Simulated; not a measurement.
# Single-point calculation, with input and output: CoTe (part 1 of 2)

The run: single-point calculation of CoTe (P6₃/mmc, 4 atoms in the cell). Method and program: DFT PBE+U+J, spin-orbit coupling, plane waves, PAW, U = 2 eV, J = 0.9 eV on Co atom 1 d; U = 2 eV, J = 0.9 eV on Co atom 2 d.

The structure derives from an entry of the Crystallography Open Database. It belongs to a series of runs on one base structure; here: from atoms, symmetry kept, no search. Figures and captions count atoms from 1; the log counts them from 0 in places.

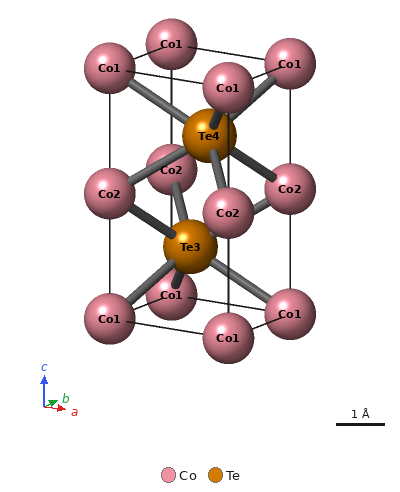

Fig. 1: The structure (ball-and-stick view of the cell of the calculation, seen slightly off an axis; atoms are numbered from 1 in the order of the input).

## Key numbers

| quantity | value |
| --- | --- |
| outcome | converged |
| space group (tolerance 0.01 Å) | P6₃/mmc (194) |
| electrons treated | 66 |
| free energy | −24216.9928 eV |
| Fermi energy | 15.682 eV |
| gap on the k-point mesh | none (metallic) |
| net moment of the cell | 2.28 μB |
| integrated absolute moment | 2.77 μB |
| pressure | 9.63 GPa |
| largest force (length of the vector) | 0.004 eV/Å |
| hardware | 4 threads of AMD EPYC (Zen 3), 24 GiB of memory available, shared host |
| wall time | 32 s (CPU time 2.1 min) |
| peak memory | 1.2 GiB |

## Notes

Warnings of the run: the SCF threshold is looser than advised for the printed stress.

## The input
```yaml
crystal:
  lattice:
    - [3.88599829, 0.0, 0.0]
    - [-1.94299915, 3.36537324, 0.0]
    - [0.0, 0.0, 5.36000047]
  atoms:
    - { symbol: Co, position: [0.0, 0.0, 0.0], spin: 3.0, spin_axis: [1.0, 0.0, 0.0] }
    - { symbol: Co, position: [0.0, 0.0, 0.5], spin: 3.0, spin_axis: [1.0, 0.0, 0.0] }
    - { symbol: Te, position: [0.3333333333, 0.6666666667, 0.25] }
    - { symbol: Te, position: [0.6666666667, 0.3333333333, 0.75] }
basis:
  ecutwfc: 420
  ecutrho_ratio: 4
kpoints:
  mp_grid: { grid: [6, 6, 4] }
hamiltonian:
  xc: pbe
  hubbard:
    sites:
      - { site: 0, l: d, u: 2.0, j: 0.9 }
      - { site: 1, l: d, u: 2.0, j: 0.9 }
scf:
  occupations: { method: gaussian, width: 0.05 }
  lower_state_search: "off"
  max_iter: 150
output:
  forces: true
  stress: true
  eigenvalues: true
  populations: true
  hubbard: { sites: [{ site: 0, l: d }, { site: 1, l: d }] }
magnetization:
  noncollinear: true
  spin_orbit: true
```

Launched with:
```bash
dft run input.yaml --threads 4 --pin off --max-ram 6144MiB --backend cpu --events-out ev --progress --plain --runs-dir out
```

## Log
```
Warning: output.stress: scf.convergence.dr2_threshold = 1e-7 eV (the SCF's general default) is looser than the 4e-10 eV advised for a printed stress (1e-10 eV for each atom of the cell: 4). What an SCF threshold leaves in a stress goes as its square root, and in the free energy as the threshold itself, and one threshold admits the most on a small cell: of the crystals measured, under no hybrid functional and no lock of the moments, on runs that ended without the residual-converged pass, on stresses that held no estimate of that error, the worst erred by over 100 MPa in a component at 1e-7 eV an atom and by under 5 at 1e-10. Set scf.convergence.dr2_threshold to 4e-10 eV or tighter. The threshold is an SCF's pass mark: one that does not reach it within its budget of iterations ends unconverged, or closes short of it on a stop that the run arms, and scf.convergence.dr2_threshold's page says what that costs each kind of run
Co: projections on atomic orbitals take those of the free atom [Ne] 3s2 3p6 3d7 4s2, of charge +0.00 (hamiltonian.pseudopotentials.projection_atoms); the dataset's partial waves leave at most 1.4e-9 of an orbital's norm unspanned inside its sphere
Te: projections on atomic orbitals take those of the free atom [Kr] 4d10 5s2 5p4, of charge +0.00 (hamiltonian.pseudopotentials.projection_atoms); the dataset's partial waves leave at most 2.3e-7 of an orbital's norm unspanned inside its sphere
Engine: dft, x86_64-unknown-linux-gnu
Pseudopotentials: kind: paw_fr
Pseudopotential: Co, paw_fr, valence charge 17, recommended cutoff 420 eV (normal), Co.paw#standard-fr
Pseudopotential: Te, paw_fr, valence charge 16, recommended cutoff 420 eV (normal), Te.paw#standard-fr
Functional definition: PBE
  parameter kappa = 0.804
  parameter beta = 0.06672455060314922
  exchange = pbe_x(kappa = kappa, mu = beta*pi^2/3)
  correlation = pbe_c(beta = beta)
Crystal: 4 atoms, lattice volume = 70.097 Å³
Basis set: ecut = 420 eV, 1397 PW (Γ), exchange–correlation on 54×54×72 points (8 copies of the dense FFT grid, shifted against one another)
Bands: 80, of which v1, the nominal top of the filled ones, is band 66 counted from 1 (65 counted from 0)
Symmetry: 4 space group operations + 4 with time reversal
Magnetic group: BNS 63.463 (UNI 561), of the structure as read, at distance tolerance 4.1e-5 Å
k-points: 39 of 144 (time reversal used)
Projection manifold: j_resolved (fully-relativistic pseudo-atomic orbitals)
Non-local potential: Co, projectors of the file, l = 0: 3, l = 1: 4, l = 2: 6, l = 3: 2
Non-local potential: Te, projectors of the file, l = 0: 2, l = 1: 4, l = 2: 4, l = 3: 4
PAW form: soft (Blöchl's): semilocal exchange-correlation on the pseudo side does not see the compensation charge
PAW one-centre angular grid: Co, 590 points (default); XC on 64 Gauss nodes
PAW one-centre angular grid: Te, 590 points (default); XC on 64 Gauss nodes
Initial density: superposition of atomic densities (chi_scale 0.1, normalization cell)
Starting moments: Σ|m| = 6 μB on 2 of 4 sites
Initial wavefunctions: pseudopotential atomic-orbital guess
Functional: x = pbe(κ = 0.804, μ = 0.2195149727645171), c = pbe(β = 0.06672455060314922)
SCF iter   1: F=—  HF=-24217.733192 eV  |F-HF|=—  |Δ(HF+E_count)|=         —  Δρ=2.63e-1  dr2=2.48e1  dr2_m=1.11e1  ethr=3.10e-3  |M|=1.97e0 ∫|m|=2.19e0 μB  |m|>n=0.0e0 m-floor=0.0e0 τ_xc=2.6e-10 mc-row=0.0e0  β_m=0.30  ⟨swp⟩=8.2  Hψ=15368  notcnv=0  defer=41
preconditioner: auto → Kerker (q_TF=auto, 2.701 Å⁻¹)  [metal: Δε(μ)=0.002 eV  Ē_g=8.372 eV  σ=0.050 eV  W_gap=0.03  n_scr=22 (ndim 8)  ℏωp=24.3 eV  f_vac=0.000  D(μ)=6.13/eV (n_scr^D=72)]
spin=Noncollinear: Kerker preconditioning applied to the charge; magnetization (m_x, m_y, m_z) channels mix plain (no charge-response kernel on spin).
SCF iter   2: F=—  HF=-24216.452289 eV  |F-HF|=—  |Δ(HF+E_count)|=    1.28e0  Δρ=1.26e-1  dr2=1.44e0  dr2_m=2.55e0  ethr=3.10e-3  |M|=2.73e0 ∫|m|=2.99e0 μB  |m|>n=0.0e0 m-floor=0.0e0 τ_xc=4.2e-4 mc-row=0.0e0  β_m=0.30  ⟨swp⟩=3.0  Hψ=6697  notcnv=0  defer=280
SCF iter   3: F=—  HF=-24216.511632 eV  |F-HF|=—  |Δ(HF+E_count)|=   5.93e-2  Δρ=1.11e-1  dr2=1.35e0  dr2_m=1.98e0  ethr=2.19e-3  |M|=2.48e0 ∫|m|=2.70e0 μB  |m|>n=0.0e0 m-floor=0.0e0 τ_xc=9.4e-4 mc-row=0.0e0  β_m=0.30  ⟨swp⟩=2.1  Hψ=4667  notcnv=0  defer=260
SCF iter   4: F=—  HF=-24216.506835 eV  |F-HF|=—  |Δ(HF+E_count)|=   4.80e-3  Δρ=5.61e-2  dr2=9.02e-1  dr2_m=5.07e-1  ethr=2.05e-3  |M|=2.76e0 ∫|m|=3.01e0 μB  |m|>n=0.0e0 m-floor=0.0e0 τ_xc=1.3e-3 mc-row=0.0e0  β_m=1.00  ⟨swp⟩=3.0  Hψ=4490  notcnv=0  defer=260
SCF iter   5: F=—  HF=-24216.652067 eV  |F-HF|=—  |Δ(HF+E_count)|=   1.45e-1  Δρ=1.33e-2  dr2=8.62e-2  dr2_m=1.85e-2  ethr=1.37e-3  |M|=2.65e0 ∫|m|=2.91e0 μB  |m|>n=0.0e0 m-floor=0.0e0 τ_xc=1.6e-3 mc-row=0.0e0  β_m=0.30  ⟨swp⟩=2.1  Hψ=3867  notcnv=0  defer=259
SCF iter   6: F=—  HF=-24216.725578 eV  |F-HF|=—  |Δ(HF+E_count)|=   7.35e-2  Δρ=1.53e-2  dr2=1.11e-1  dr2_m=3.35e-2  ethr=1.31e-4  |M|=2.57e0 ∫|m|=2.82e0 μB  |m|>n=0.0e0 m-floor=0.0e0 τ_xc=2.4e-3 mc-row=0.0e0  β_m=0.30  ⟨swp⟩=2.3  Hψ=5744  notcnv=0  defer=259
Mixer restart at iter 6: flushing history
spin-set hold released at iteration 6 (site moments contracting): the magnetisation degrees of freedom join the quasi-Newton model from the next iteration; the mixer history was flushed
SCF iter   7: F=—  HF=-24216.789906 eV  |F-HF|=—  |Δ(HF+E_count)|=   6.43e-2  Δρ=1.02e-2  dr2=8.89e-3  dr2_m=1.70e-2  ethr=1.31e-4  |M|=2.61e0 ∫|m|=2.85e0 μB  |m|>n=0.0e0 m-floor=0.0e0 τ_xc=3.1e-3 mc-row=0.0e0  β_m=0.55  ⟨swp⟩=2.1  Hψ=4445  notcnv=0  defer=268
SCF iter   8: F=—  HF=-24216.933804 eV  |F-HF|=—  |Δ(HF+E_count)|=   1.44e-1  Δρ=2.03e-2  dr2=1.87e-1  dr2_m=2.68e-2  ethr=1.35e-5  |M|=2.49e0 ∫|m|=2.79e0 μB  |m|>n=0.0e0 m-floor=0.0e0 τ_xc=5.9e-3 mc-row=0.0e0  β_m=0.52  ⟨swp⟩=2.6  Hψ=5810  notcnv=0  defer=268
SCF iter   9: F=—  HF=-24216.957795 eV  |F-HF|=—  |Δ(HF+E_count)|=   2.40e-2  Δρ=1.16e-2  dr2=3.42e-3  dr2_m=2.18e-2  ethr=1.35e-5  |M|=2.40e0 ∫|m|=2.79e0 μB  |m|>n=0.0e0 m-floor=0.0e0 τ_xc=8.2e-3 mc-row=0.0e0  β_m=0.76  ⟨swp⟩=2.2  Hψ=6454  notcnv=0  defer=293
SCF iter  10: F=—  HF=-24216.981110 eV  |F-HF|=—  |Δ(HF+E_count)|=   2.33e-2  Δρ=7.79e-3  dr2=2.28e-3  dr2_m=9.83e-3  ethr=5.18e-6  |M|=2.31e0 ∫|m|=2.77e0 μB  |m|>n=0.0e0 m-floor=0.0e0 τ_xc=1.0e-2 mc-row=0.0e0  β_m=0.88  ⟨swp⟩=2.0  Hψ=5652  notcnv=0  defer=293
SCF iter  11: F=—  HF=-24216.992442 eV  |F-HF|=—  |Δ(HF+E_count)|=   1.13e-2  Δρ=2.89e-3  dr2=4.25e-3  dr2_m=7.73e-4  ethr=3.45e-6  |M|=2.29e0 ∫|m|=2.77e0 μB  |m|>n=0.0e0 m-floor=0.0e0 τ_xc=1.3e-2 mc-row=0.0e0  β_m=0.92  ⟨swp⟩=2.1  Hψ=5726  notcnv=0  defer=293
SCF iter  12: F=—  HF=-24216.992449 eV  |F-HF|=—  |Δ(HF+E_count)|=   6.98e-6  Δρ=1.19e-3  dr2=3.06e-4  dr2_m=2.40e-4  ethr=3.45e-6  |M|=2.29e0 ∫|m|=2.77e0 μB  |m|>n=0.0e0 m-floor=0.0e0 τ_xc=1.3e-2 mc-row=0.0e0  β_m=0.96  ⟨swp⟩=2.1  Hψ=4307  notcnv=0  defer=289
SCF iter  13: F=—  HF=-24216.992742 eV  |F-HF|=—  |Δ(HF+E_count)|=   2.93e-4  Δρ=5.13e-4  dr2=7.14e-5  dr2_m=1.82e-5  ethr=4.64e-7  |M|=2.28e0 ∫|m|=2.77e0 μB  |m|>n=0.0e0 m-floor=0.0e0 τ_xc=1.4e-2 mc-row=0.0e0  β_m=0.94  ⟨swp⟩=2.0  Hψ=3745  notcnv=0  defer=289
SCF iter  14: F=—  HF=-24216.992793 eV  |F-HF|=—  |Δ(HF+E_count)|=   5.11e-5  Δρ=1.54e-4  dr2=4.36e-6  dr2_m=5.83e-6  ethr=1.08e-7  |M|=2.28e0 ∫|m|=2.76e0 μB  |m|>n=0.0e0 m-floor=0.0e0 τ_xc=1.5e-2 mc-row=0.0e0  β_m=0.97  ⟨swp⟩=2.0  Hψ=5387  notcnv=0  defer=289
SCF iter  15: F=—  HF=-24216.992812 eV  |F-HF|=—  |Δ(HF+E_count)|=   1.98e-5  Δρ=1.94e-4  dr2=5.38e-6  dr2_m=6.95e-6  ethr=6.61e-9  |M|=2.28e0 ∫|m|=2.76e0 μB  |m|>n=0.0e0 m-floor=0.0e0 τ_xc=1.5e-2 mc-row=0.0e0  β_m=0.99  ⟨swp⟩=2.0  Hψ=5387  notcnv=0  defer=289
SCF iter  16: F=—  HF=-24216.992826 eV  |F-HF|=—  |Δ(HF+E_count)|=   1.33e-5  Δρ=1.77e-4  dr2=1.37e-5  dr2_m=1.19e-6  ethr=6.61e-9  |M|=2.28e0 ∫|m|=2.76e0 μB  |m|>n=0.0e0 m-floor=0.0e0 τ_xc=1.5e-2 mc-row=0.0e0  β_m=0.95  ⟨swp⟩=2.1  Hψ=5416  notcnv=0  defer=289
SCF iter  17: F=—  HF=-24216.992827 eV  |F-HF|=—  |Δ(HF+E_count)|=   1.19e-6  Δρ=8.32e-5  dr2=3.24e-6  dr2_m=5.46e-7  ethr=6.61e-9  |M|=2.28e0 ∫|m|=2.76e0 μB  |m|>n=0.0e0 m-floor=0.0e0 τ_xc=1.6e-2 mc-row=0.0e0  β_m=0.98  ⟨swp⟩=2.0  Hψ=3651  notcnv=0  defer=289
iter 18 did not close the SCF: its close was put off for a magnetic moment that had not settled (scf_convergence_deferred on its scf_iter line)
SCF iter  18: F=-24216.992828 eV  HF=-24216.992828 eV  |F-HF|=3.22e-8  |Δ(HF+E_count)|=   7.84e-7  Δρ=1.36e-5  dr2=1.01e-8  dr2_m=3.50e-8  ethr=1.52e-10  |M|=2.28e0 ∫|m|=2.76e0 μB  |m|>n=0.0e0 m-floor=0.0e0 τ_xc=1.6e-2 mc-row=0.0e0  β_m=0.99  ⟨swp⟩=10.6  Hψ=16037  notcnv=0
SCF iter  19: F=-24216.992828 eV  HF=-24216.992828 eV  |F-HF|=5.02e-9  |Δ(HF+E_count)|=   1.19e-7  Δρ=5.49e-6  dr2=1.20e-8  dr2_m=5.74e-9  ethr=1.52e-11  |M|=2.28e0 ∫|m|=2.76e0 μB  |m|>n=0.0e0 m-floor=0.0e0 τ_xc=1.6e-2 mc-row=0.0e0  ⟨swp⟩=2.0  Hψ=9206  notcnv=0
SCF 1 converged in 19 iterations: F = -24216.992828 eV  dr2 = 1.20e-8
  greatest PAW one-centre occupation: 1.001 electrons in one spin orbital (limit 2), on the Co atom at site 1 (counted from 0), in its partial waves of l = 1
```

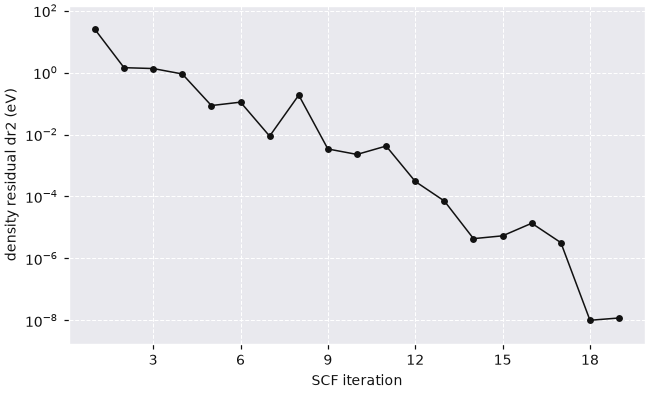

Fig. 2: Convergence of the self-consistent field: density residual dr2 against the SCF iteration. The residual falls unevenly and jumps up by a factor of two or more 2 times on the way down.
